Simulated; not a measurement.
# Single-point calculation, with input and output: Gd2CCl2

Gd2CCl2 (P-3m1, 5 atoms in the cell), computed with DFT, PBEsol, plane waves, PAW, spin-polarised.

The structure derives from an entry of the Crystallography Open Database. Figures and captions count atoms from 1; the log counts them from 0 in places.

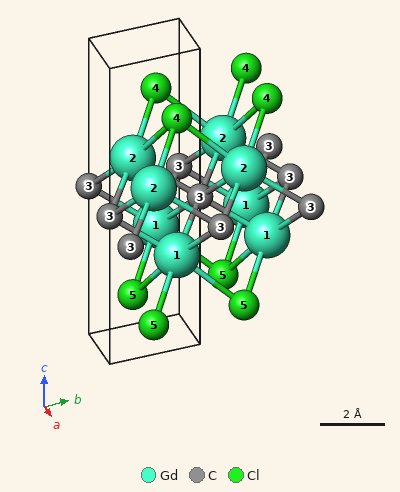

*The structure (ball-and-stick view of the cell of the calculation, repeated 2 × 2 × 1, seen slightly off an axis; atoms are numbered from 1 in the order of the input). An atom can appear more than once, as a periodic image.*

Summary

```csv
quantity,value
outcome,converged
space group (tolerance 0.01 Å),P-3m1 (164)
electrons treated,54
free energy,−20831.7658 eV
Fermi energy,8.475 eV
gap on the k-point mesh,0.43 eV
net moment of the cell,14.00 μB
integrated absolute moment,14.27 μB
pressure,0.00 GPa
largest force (length of the vector),0.001 eV/Å
hardware,"8 threads of Arm Neoverse V1, 24 GiB of memory available, shared host"
wall time,7.4 s (CPU time 55 s)
peak memory,0.72 GiB
```

Remarks

Settings chosen away from the usual ones: scf.convergence.dr2_threshold set to 0.0001. These settings are looser than, or depart from, a standard set-up, so the numbers are not reference values for this system. Warnings of the run: the SCF threshold is loose for the printed forces; the SCF threshold is looser than advised for the printed stress. So coarse a mesh can miss the band edges, so the true gap of this method can be much smaller, or zero. Semilocal DFT without U tends to delocalise the f electrons of such compounds and to underestimate the gap.

Input
```yaml
crystal:
  lattice:
    - [3.719786351, 0.0, 0.0]
    - [-1.8598931755, 3.2214294766, 0.0]
    - [0.0, 0.0, 9.629470046]
  atoms:
    - { symbol: Gd, position: [0.3333333333, 0.6666666667, 0.3585700069], spin: 7.57 }
    - { symbol: Gd, position: [0.6666666667, 0.3333333333, 0.6414299931], spin: 7.57 }
    - { symbol: C, position: [0.0, 0.0, 0.5] }
    - { symbol: Cl, position: [0.3333333333, 0.6666666667, 0.8212655047] }
    - { symbol: Cl, position: [0.6666666667, 0.3333333333, 0.1787344953] }
basis:
  ecutwfc: 420
kpoints:
  mp_grid: { grid: [9, 9, 4] }
hamiltonian:
  xc: pbesol
scf:
  occupations: { method: gaussian, width: 0.02 }
  lower_state_search: "off"
  convergence: { dr2_threshold: 0.0001 }
output:
  forces: true
  eigenvalues: true
  stress: true
magnetization:
  spin_polarized: true
```

Launch command:
```bash
dft run input.yaml --threads 8 --pin off --max-ram 14336MiB --backend cpu --events-out ev --progress --plain --runs-dir out
```

The program's output
```
Warning: scf.convergence.dr2_threshold = 1e-4 eV is looser than this run's default, which is 1e-7 eV or tighter. The error in the forces grows as the threshold's square root, so leave the key out unless less accurate forces are enough
Warning: output.stress: scf.convergence.dr2_threshold = 1e-4 eV is looser than the 5e-10 eV advised for a printed stress (1e-10 eV for each atom of the cell: 5). What an SCF threshold leaves in a stress goes as its square root, and in the free energy as the threshold itself, and one threshold admits the most on a small cell: of the crystals measured, under no hybrid functional and no lock of the moments, on runs that ended without the residual-converged pass, on stresses that held no estimate of that error, the worst erred by over 100 MPa in a component at 1e-7 eV an atom and by under 5 at 1e-10. Set scf.convergence.dr2_threshold to 5e-10 eV or tighter. The threshold is an SCF's pass mark: one that does not reach it within its budget of iterations ends unconverged, or closes short of it on a stop that the run arms, and scf.convergence.dr2_threshold's page says what that costs each kind of run
Engine: dft, aarch64-unknown-linux-gnu
Pseudopotentials: kind: paw
Pseudopotential: Gd, paw, valence charge 18, recommended cutoff 420 eV (normal), Gd.paw
Pseudopotential: C, paw, valence charge 4, recommended cutoff 420 eV (normal), C.paw
Pseudopotential: Cl, paw, valence charge 7, recommended cutoff 420 eV (normal), Cl.paw
Functional definition: PBEsol
  exchange = pbesol_x
  correlation = pbesol_c
Crystal: 5 atoms, lattice volume = 115.390 Å³
Basis set: ecut = 420 eV, 2253 PW (Γ), exchange–correlation on 50×50×144 points (8 copies of the dense FFT grid, shifted against one another)
Bands: 42, of which v1, the nominal top of the filled ones, is band 27 counted from 1 (26 counted from 0)
Symmetry: 12 space group operations
Space group: P-3m1 (ITA 164), of the structure as read, at distance tolerance 4.9e-5 Å
Magnetic group: BNS 164.85 (UNI 1315), of the structure as read, at distance tolerance 4.9e-5 Å
k-points: 43 of 324
Non-local potential: Gd, projectors of the file, l = 0: 3, l = 1: 2, l = 2: 2, l = 3: 3
Non-local potential: C, projectors of the file, l = 0: 2, l = 1: 2, l = 2: 1
Non-local potential: Cl, projectors of the file, l = 0: 2, l = 1: 2, l = 2: 2
PAW form: soft (Blöchl's): semilocal exchange-correlation on the pseudo side does not see the compensation charge
PAW frozen core: Gd, regenerated for the run's functional, and the local potential with it (the file was generated under x = pbe(κ = 0.804, μ = 0.2195149727645171), c = pbe(β = 0.06672455060314922))
PAW frozen core: C, regenerated for the run's functional, and the local potential with it (the file was generated under x = pbe(κ = 0.804, μ = 0.2195149727645171), c = pbe(β = 0.06672455060314922))
PAW frozen core: Cl, regenerated for the run's functional, and the local potential with it (the file was generated under x = pbe(κ = 0.804, μ = 0.2195149727645171), c = pbe(β = 0.06672455060314922))
PAW one-centre angular grid: Gd, 590 points (default); XC on 64 Gauss nodes
PAW one-centre angular grid: C, 110 points (default); XC on 64 Gauss nodes
PAW one-centre angular grid: Cl, 110 points (default); XC on 64 Gauss nodes
Initial density: superposition of atomic densities (chi_scale 0.1, normalization cell, long waves of neutral atoms (reshape's long-wave potential 2.14 eV rms, cloud 2.98 Å wide))
Starting moments: Σ|m| = 15.14 μB on 2 of 5 sites
Initial wavefunctions: pseudopotential atomic-orbital guess
Functional: x = pbesol(κ = 0.804, μ = 0.12345679012345678), c = pbesol(β = 0.046)
SCF iter   1: F=—  HF=-20862.520881 eV  |F-HF|=—  |Δ(HF+E_count)|=         —  Δρ=4.56e-1 (↑2.14e-1 ↓4.56e-1)  dr2=1.14e3  dr2_m=2.66e1  M=3.975 μB ∫|m|=4.263 μB  β_m=0.03  ethr=3.10e-3  ⟨swp⟩=6.8  Hψ=15460  notcnv=0
Mixer restart at iter 1: flushing history
preconditioner: auto → Kerker (q_TF=auto, 2.404 Å⁻¹)  [metal: Δε(μ)=0.002 eV  Ē_g=11.145 eV  σ=0.020 eV  W_gap=0.04  n_scr=36 (ndim 8)  ℏωp=24.4 eV  f_vac=0.125  D(μ)=42.18/eV (n_scr^D=1044)]
spin=Collinear: Kerker preconditioning applied to the charge; magnetization (m = ρ↑ − ρ↓) channel mixes plain (no charge-response kernel on spin).
SCF iter   2: F=—  HF=-20845.777121 eV  |F-HF|=—  |Δ(HF+E_count)|=    1.67e1  Δρ=1.78e-1 (↑1.78e-1 ↓1.36e-1)  dr2=3.91e2  dr2_m=9.26e0  M=11.175 μB ∫|m|=11.376 μB  β_m=0.11  ethr=3.10e-3  ⟨swp⟩=3.3  Hψ=7682  notcnv=0  defer=519
Mixer restart at iter 2: flushing history
SCF iter   3: F=—  HF=-20840.468250 eV  |F-HF|=—  |Δ(HF+E_count)|=    5.31e0  Δρ=2.11e-1 (↑1.33e-1 ↓2.11e-1)  dr2=9.57e1  dr2_m=2.82e1  M=14.008 μB ∫|m|=14.904 μB  β_m=0.25  ethr=3.10e-3  ⟨swp⟩=3.5  Hψ=8421  notcnv=0  defer=440
Mixer restart at iter 3: flushing history
SCF iter   4: F=—  HF=-20837.718675 eV  |F-HF|=—  |Δ(HF+E_count)|=    2.75e0  Δρ=1.65e-1 (↑1.07e-1 ↓1.65e-1)  dr2=8.04e1  dr2_m=1.71e1  M=13.911 μB ∫|m|=14.763 μB  β_m=0.48  ethr=3.10e-3  ⟨swp⟩=2.9  Hψ=6679  notcnv=0  defer=397
Mixer restart at iter 4: flushing history
SCF iter   5: F=—  HF=-20833.760231 eV  |F-HF|=—  |Δ(HF+E_count)|=    3.96e0  Δρ=9.71e-2 (↑6.46e-2 ↓9.71e-2)  dr2=5.90e1  dr2_m=5.40e0  M=13.779 μB ∫|m|=14.432 μB  β_m=1.00  ethr=3.10e-3  ⟨swp⟩=2.8  Hψ=7727  notcnv=0  defer=399
SCF iter   6: F=—  HF=-20828.143459 eV  |F-HF|=—  |Δ(HF+E_count)|=    5.62e0  Δρ=2.99e-2 (↑1.67e-2 ↓2.99e-2)  dr2=9.54e0  dr2_m=1.80e-1  M=14.000 μB ∫|m|=14.330 μB  β_m=0.30  ethr=3.10e-3  ⟨swp⟩=3.8  Hψ=8253  notcnv=0  defer=361
Mixer restart at iter 6: flushing history
spin-set hold released at iteration 6 (site moments contracting): the magnetisation degrees of freedom join the quasi-Newton model from the next iteration; the mixer history was flushed
SCF iter   7: F=—  HF=-20830.757984 eV  |F-HF|=—  |Δ(HF+E_count)|=    2.61e0  Δρ=1.84e-2 (↑1.47e-2 ↓1.84e-2)  dr2=7.79e0  dr2_m=9.38e-2  M=14.000 μB ∫|m|=14.247 μB  β_m=0.65  ethr=3.10e-3  ⟨swp⟩=2.1  Hψ=7043  notcnv=0  defer=365
SCF iter   8: F=—  HF=-20833.258054 eV  |F-HF|=—  |Δ(HF+E_count)|=    2.50e0  Δρ=2.10e-2 (↑2.10e-2 ↓1.62e-2)  dr2=4.37e0  dr2_m=1.36e-2  M=14.000 μB ∫|m|=14.307 μB  β_m=0.52  ethr=3.10e-3  ⟨swp⟩=4.1  Hψ=7985  notcnv=0  defer=367
SCF iter   9: F=—  HF=-20832.410972 eV  |F-HF|=—  |Δ(HF+E_count)|=   8.47e-1  Δρ=6.89e-3 (↑6.18e-3 ↓6.89e-3)  dr2=2.81e0  dr2_m=1.90e-3  M=14.000 μB ∫|m|=14.250 μB  β_m=0.76  ethr=3.10e-3  ⟨swp⟩=3.5  Hψ=8280  notcnv=0  defer=363
SCF iter  10: F=—  HF=-20831.842865 eV  |F-HF|=—  |Δ(HF+E_count)|=   5.68e-1  Δρ=1.13e-2 (↑3.03e-3 ↓1.13e-2)  dr2=5.46e-1  dr2_m=2.39e-2  M=14.000 μB ∫|m|=14.226 μB  β_m=0.72  ethr=3.10e-3  ⟨swp⟩=3.9  Hψ=6723  notcnv=0  defer=359
SCF iter  11: F=—  HF=-20831.771065 eV  |F-HF|=—  |Δ(HF+E_count)|=   7.18e-2  Δρ=3.60e-3 (↑1.90e-3 ↓3.60e-3)  dr2=1.08e-1  dr2_m=1.55e-3  M=14.000 μB ∫|m|=14.258 μB  β_m=0.86  ethr=1.01e-3  ⟨swp⟩=3.4  Hψ=6355  notcnv=0  defer=357
SCF iter  12: F=—  HF=-20831.761794 eV  |F-HF|=—  |Δ(HF+E_count)|=   9.27e-3  Δρ=1.20e-3 (↑9.02e-4 ↓1.20e-3)  dr2=1.32e-2  dr2_m=1.73e-4  M=14.000 μB ∫|m|=14.264 μB  β_m=0.88  ethr=2.00e-4  ⟨swp⟩=4.0  Hψ=6582  notcnv=0  defer=358
SCF iter  13: F=—  HF=-20831.763732 eV  |F-HF|=—  |Δ(HF+E_count)|=   1.94e-3  Δρ=6.17e-4 (↑5.71e-4 ↓6.17e-4)  dr2=3.39e-3  dr2_m=3.80e-5  M=14.000 μB ∫|m|=14.268 μB  β_m=0.94  ethr=2.44e-5  ⟨swp⟩=2.6  Hψ=5987  notcnv=0  defer=356
SCF iter  14: F=—  HF=-20831.765260 eV  |F-HF|=—  |Δ(HF+E_count)|=   1.53e-3  Δρ=3.24e-4 (↑2.30e-4 ↓3.24e-4)  dr2=8.34e-4  dr2_m=1.93e-5  M=14.000 μB ∫|m|=14.269 μB  β_m=0.95  ethr=6.28e-6  ⟨swp⟩=2.1  Hψ=5660  notcnv=0  defer=356
SCF iter  15: F=—  HF=-20831.765680 eV  |F-HF|=—  |Δ(HF+E_count)|=   4.20e-4  Δρ=1.08e-4 (↑1.08e-4 ↓1.00e-4)  dr2=9.16e-5  dr2_m=2.20e-7  M=14.000 μB ∫|m|=14.268 μB  β_m=0.97  ethr=1.54e-6  ⟨swp⟩=2.4  Hψ=5391  notcnv=0  defer=356
SCF iter  16: F=-20831.765768 eV  HF=-20831.765768 eV  |F-HF|=3.55e-7  |Δ(HF+E_count)|=   8.80e-5  Δρ=3.48e-5 (↑2.94e-5 ↓3.48e-5)  dr2=6.04e-6  dr2_m=1.80e-7  M=14.000 μB ∫|m|=14.267 μB  ethr=1.70e-7  ⟨swp⟩=14.7  Hψ=23562  notcnv=0
SCF 1 converged in 16 iterations: F = -20831.765768 eV  dr2 = 6.04e-6
  greatest PAW one-centre occupation: 0.999 electrons in one spin orbital (limit 2), on the Gd atom at site 1 (counted from 0), in its partial waves of l = 0
```

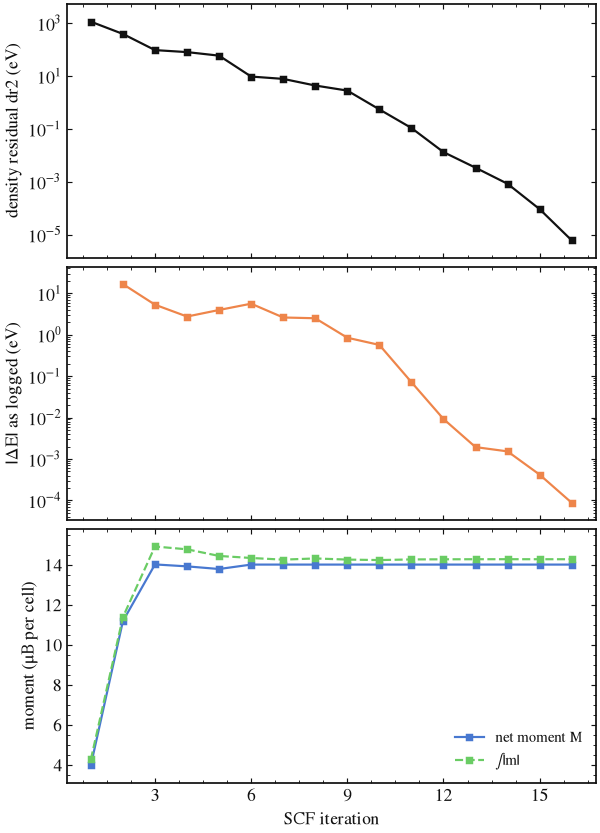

*Convergence of the self-consistent field: density residual dr2, size of the energy change and magnetic moment against the SCF iteration.*

The residual falls at every step. The net moment goes from 4.0 to 14.0 μB per cell.

```
SCF converged after 16 iterations
Magnetization: 14.0000 μB (34.0000 up, 20.0000 down)
Absolute magnetization: 14.2673 μB (∫|ρ↑−ρ↓|, with the PAW one-centre terms)
Spin contamination: 0.0339 ħ² per cell (⟨S²⟩ above its minimum at these occupations)
Per-site moments (μB) at R_I (Å): [(6.867497902634111, 1.0490022252806481), (6.867497902634108, 1.0490022252806481), (-0.11006619835310183, 1.0490022252806481), (-0.006348311787948335, 1.138016155152811), (-0.006348311787947474, 1.138016155152811)]
Free energy (F): -20831.765768 eV
Harris-Foulkes:  -20831.765768 eV  (|F-HF|=3.55e-7)
Internal energy: -20831.765768 eV  (E = F + TS)
E sigma→0 (E₀):  -20831.765768 eV
Fermi energy:    8.475226 eV
--- Per-component energies (eV) ---
  E_band       = -135.628859
  E_kinetic    = 1218.833073
  E_local      = -7295.657259  (includes V_loc(G=0)·N_el)
  E_nonlocal   = 666.072272
  E_hartree    = 3148.175187
  E_xc         = -725.274166
  E_vxc        = -809.894826  (∫ρ·V_xc dr)
  E_paw        = -14071.306119  (= ΣΔE_a)
  E_vpaw       = -211.268571  (= ΣTr[D̂ρ^β])
  E_aug_tail   = 0.000193  (compensation charges beyond the density's cutoff)
  E_ewald      = -3774.109256
  E_core_change = 1.500306  (= ΣΔE_core)
  E_smearing   = -0.000000  (= −TS)
  E_closure    = 0.000000  (closes the sum)
  Σ components = -20831.765768   (vs F -20831.765768, Δ=0.00e0)
--- Forces (eV/Å), atoms counted from 1 ---
  atom   1  Gd     0.00000000     0.00000000     0.00135718
  atom   2  Gd     0.00000000    -0.00000000    -0.00135718
  atom   3  C      0.00000000    -0.00000000     0.00000000
  atom   4  Cl    -0.00000000     0.00000000     0.00020178
  atom   5  Cl     0.00000000    -0.00000000    -0.00020178
  max |Σ_I F_I| component: 1.85e-17 eV/Å
--- Stress (GPa, compression-positive) ---
       -0.006743       0.000000       0.000000
        0.000000      -0.006743      -0.000000
       -0.000000      -0.000000       0.003071
  P = ⅓ Tr σ = -0.0035 GPa (-0.035 kbar)
--- Band table (eV; the first three rows and the last of 86) ---
  k-point 0 ↑: bands = ["-35.5094", "-35.4571", "-13.3640", "-12.8708", "-12.7828", "-12.7828", "-12.7099", "-12.7099", "-7.1632", "-7.0230", "0.1917", "3.8549", "3.9017", "4.6544", "4.6544", "4.6607", "4.6607", "4.8411", "4.9097", "4.9682", "4.9763", "4.9763", "5.0453", "5.0453", "5.0696", "5.0751", "5.2872", "5.2872", "5.3646", "5.5988", "5.5988", "7.5031", "8.2629", "8.2629", "10.7796", "10.7796", "11.0546", "12.0302", "12.2028", "12.8392", "12.8392", "12.8887"]
  k-point 1 ↑: bands = ["-35.5094", "-35.4571", "-13.3637", "-12.8712", "-12.7828", "-12.7828", "-12.7099", "-12.7099", "-7.1433", "-7.0434", "0.1994", "3.5974", "4.1511", "4.6517", "4.6517", "4.6643", "4.6643", "4.8411", "4.9093", "4.9692", "4.9764", "4.9764", "5.0451", "5.0451", "5.0696", "5.0751", "5.2775", "5.2775", "5.4487", "5.6102", "5.6102", "7.3581", "8.2569", "8.2569", "10.7837", "10.7837", "11.0551", "12.0252", "12.5169", "12.8335", "12.8335", "12.8943"]
  k-point 2 ↑: bands = ["-35.5094", "-35.4571", "-13.3634", "-12.8716", "-12.7828", "-12.7828", "-12.7099", "-12.7099", "-7.1019", "-7.0853", "0.2072", "3.4823", "4.2545", "4.6500", "4.6500", "4.6668", "4.6668", "4.8411", "4.9089", "4.9700", "4.9766", "4.9766", "5.0449", "5.0449", "5.0696", "5.0751", "5.2684", "5.2684", "5.5499", "5.6211", "5.6211", "7.2031", "8.2511", "8.2511", "10.7879", "10.7879", "11.0526", "12.0446", "12.8367", "12.8367", "12.8909", "12.8909"]
  k-point 42 ↓: bands = ["-32.4067", "-32.4067", "-11.1534", "-11.1534", "-11.1106", "-10.8061", "-10.6591", "-10.6591", "-6.7200", "-6.7200", "0.8453", "3.9768", "4.1154", "4.2432", "4.2432", "4.6966", "4.6966", "7.5009", "7.5009", "7.9924", "9.9280", "9.9280", "9.9886", "10.0907", "10.0907", "10.1335", "10.1345", "10.1661", "10.1661", "10.2293", "10.2293", "10.2555", "10.2555", "10.3713", "12.1497", "12.5536", "12.5536", "13.6906", "14.2549", "14.2549", "15.5771", "16.0457"]
```
